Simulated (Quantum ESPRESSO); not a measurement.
# Resistivity of Pt from phonon scattering

Pt in the cubic space group Fm3̄m, a = 3.967 Å. Computed with PBE in Quantum ESPRESSO: phonons by linear response on 4 × 4 × 4 wavevectors and couplings interpolated to a 40 × 40 × 40 mesh.

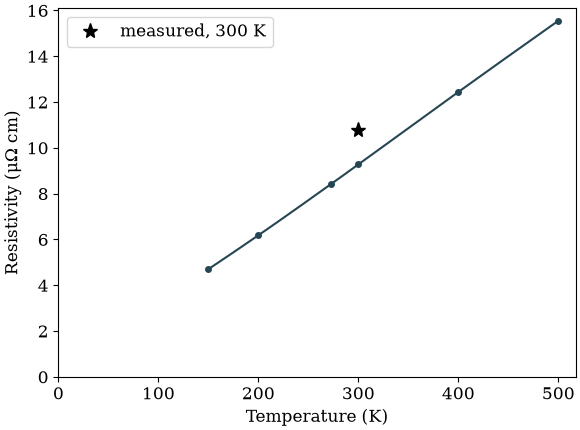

At 300 K scattering by phonons gives 9.28 μΩ cm. The measured resistivity of Pt is 10.8 μΩ cm, so the calculation is 14 % too low. Above room temperature the resistivity rises as T to the power 1.01, in proportion to T, as the number of phonons does. Impurities, defects and surfaces, which add to the resistivity of a real sample, are left out.

Spin–orbit coupling is left out; with Pt in the crystal it can change these values noticeably.

Wall times in the study that this comes from, which may hold more runs than are used here (PBE, Pt, 1 atom, cutoff 1142.9 eV), all on 8 MPI ranks of Arm Neoverse N1, shared host:

| program | run | k-mesh | q-mesh | fine q-mesh | dense mesh | wall time |
| --- | --- | --- | --- | --- | --- | --- |
| Quantum ESPRESSO's pw.x | SCF | 12×12×12 | – | – | – | 6.2 s |
| Quantum ESPRESSO's ph.x | phonons by linear response | 12×12×12 | 4×4×4 | – | – | 19 min |
| Quantum ESPRESSO's epw.x | resistivity from the Boltzmann equation | 8×8×8 | 4×4×4 | 20×20×20 | 40×40×40 | 49 min |

Each time is that of one step. Some steps read the files of earlier runs, which need not all be listed here.

[This study's Quantum ESPRESSO runs used version 7.5.]
